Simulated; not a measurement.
# PH− (quartet): inputs that go wrong

2 inputs are run for PH− (quartet) as typed; the log has to tell whether the result can be used and what must change.

Computed with an electronic-structure code, Gaussian basis. Level: the settings change from run to run.

18 further runs of the same task are left out: 9 that didn't finish, 9 set aside as unsound or not needed. Runs told in other sessions of the task aren't counted.

## Step 1: The geometry

The geometry is a PBE0/def2-TZVPD stationary point (not a proven minimum) of the parent state, kept for this charge and spin.

2 atoms, charge -1, spin multiplicity 4.

Atoms are counted from 1 here; the program's logs count them from 0.

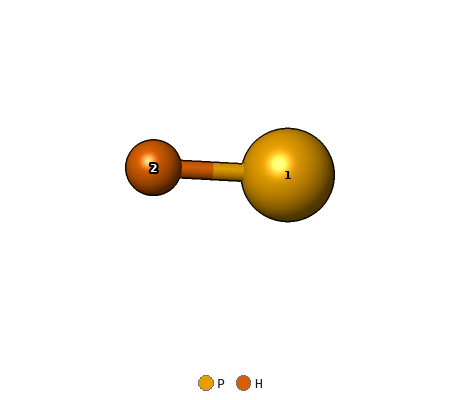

The structure; phosphorus amber, hydrogen orange; atoms are numbered from 1 in the order of the file.

## Step 2: Try 1

in.yaml

```yaml
crystal:
  periodic: [false, false, false]
  atoms:
    - {symbol: P, position_ang: [0.000000, 0.000000, 0.000000]}
    - {symbol: H, position_ang: [0.000000, 0.000000, 1.442600]}
basis:
  gaussian: {orbitals: "6-31++G**"}
total_charge: -1
magnetization: {spin_polarized: false, initial_magnetization: 3}
correlation: {method: full_ci, electrons: valence}
output: {forces: true}
```

On the command line:

```
> dft run in.yaml --threads 1 --pin off --events-out ev --progress --plain --max-ram 2393MiB
```

What it wrote:

```text
Error: YAML parse error: error: line 10 column 23: unknown variant `full_ci`, expected one of mp2, rpa, ccsd, ccsd_t, bccd, bccd_t, ccsdt, ccsdt_q, ccsdt_q_b, ccsdtq, fci, sc_nevpt2, fic_nevpt4_sd, fic_mrcisd_q, fic_mrcisd_q_relaxed
  --> <input>:10:23
   |
 8 | total_charge: -1
 9 | magnetization: {spin_polarized: false, initial_magnetization: 3}
10 | correlation: {method: full_ci, electrons: valence}
   |                       ^ unknown variant `full_ci`, expected one of mp2, rpa, ccsd, ccsd_t, bccd, bccd_t, ccsdt, ccsdt_q, ccsdt_q_b, ccsdtq, fci, sc_nevpt2, fic_nevpt4_sd, fic_mrcisd_q, fic_mrcisd_q_relaxed
11 | output: {forces: true}
   |
```

Wall time 0.03 s (1 thread of Arm Neoverse V1, shared host).

Diagnosis: The run was refused. The method's name isn't one that the program knows. Cure: name one from the list in the message.

## Step 3: Try 2

in.yaml

```yaml
crystal:
  periodic: [false, false, false]
  atoms:
    - {symbol: P, position_ang: [0.000000, 0.000000, 0.000000]}
    - {symbol: H, position_ang: [0.000000, 0.000000, 2.726081]}
basis:
  gaussian: {orbitals: def2-SVPD}
total_charge: -1
magnetization: {spin_polarized: true, initial_magnetization: 3}
correlation: {method: ccsd_t, electrons: valence}
scf: {omitted_lower_state_checks: [cluster_reference]}
```

Same command.

What it wrote:

```text
Functional definition: HF
  name "HF"
  cite "Fock, Z. Phys. 61, 126 (1930) doi:10.1007/BF01340294"
  parent pbe
  exchange = exact_x
  correlation = 0
these checks for a lower state are left out or cut short: cluster_reference
294 factors; integrals over basis functions are off by at most 7.2e-4 eV
mean field evaluation 1: about -9279.9214 eV, gradient 9.8e0 eV
mean field evaluation 2: about -9279.9239 eV, gradient 9.8e0 eV
mean field evaluation 4: about -9281.0849 eV, gradient 1.1e0 eV
mean field evaluation 8: about -9281.1705 eV, gradient 3.3e-1 eV
mean field evaluation 16: about -9281.1876 eV, gradient 1.9e-6 eV
mean field evaluation 32: about -9280.6700 eV, gradient 1.4e0 eV
mean field evaluation 64: about -9279.7934 eV, gradient 6.3e0 eV
mean field -9281.18755413 eV, -341.0773515993 hartree, gradient 2.0e-6 eV, S^2 3.783197; 11 other end points of the search recorded, 0 dependent functions left out
5 core orbitals not correlated: weight in the atoms' cores, before any rotation towards them, 1.000 or more for the frozen orbitals, at most 0.000 for the correlated occupied ones
reference -9281.18755413 eV, -341.0773515993 hartree; 5, 2 occupied and 22, 25 virtual orbitals, 294 factors
second order -2.60266976 eV of doubles, -0.00000000 eV of singles
cycle   1  -3.09664570 eV  change   -4.9e-1 eV  update   6.2e-2
cycle   2  -3.28090176 eV  change   -1.8e-1 eV  update   2.7e-2
cycle   3  -3.30724270 eV  change   -2.6e-2 eV  update   1.3e-2
cycle   4  -3.31194925 eV  change   -4.7e-3 eV  update   6.2e-3
cycle   5  -3.31418986 eV  change   -2.2e-3 eV  update   3.4e-3
cycle   6  -3.31510331 eV  change   -9.1e-4 eV  update   1.5e-3
cycle   7  -3.31592347 eV  change   -8.2e-4 eV  update   6.5e-4
cycle   8  -3.31572645 eV  change    2.0e-4 eV  update   2.4e-4
cycle   9  -3.31573409 eV  change   -7.6e-6 eV  update   1.1e-4
cycle  10  -3.31578511 eV  change   -5.1e-5 eV  update   4.7e-5
cycle  11  -3.31579066 eV  change   -5.5e-6 eV  update   1.8e-5
cycle  12  -3.31578639 eV  change    4.3e-6 eV  update   5.9e-6
perturbative correction -0.08876230 eV, -0.0032619544 hartree
Total energy: -9284.59210282 eV, -341.2024664560 hartree
Checks for a lower state left out: cluster_reference
```

Wall time 0.6 s (1 thread of Arm Neoverse V1, shared host).

Diagnosis: The run converged, which proves nothing about the input. The coordinates are scaled by the bohr-ångström factor. The shortest distance is 2.73 Å, against 1.44 Å in the geometry of step 1. Its energy belongs to another geometry. Fix: restore the coordinates in ångström.

## Step 4: Summary

| try | level | ended | cause | time |
| --- | --- | --- | --- | --- |
| 1 | 'full_ci'/6-31++G** | refused | the method's name isn't one that the program knows | 0.03 s |
| 2 | CCSD(T) on UHF/def2-SVPD | converged | the coordinates are scaled by the bohr-ångström factor | 0.6 s |

1 refused, 1 converged. The input that converges on a wrong geometry or spin is the dangerous one: no error points at it, so geometry and ⟨S²⟩ have to be checked.
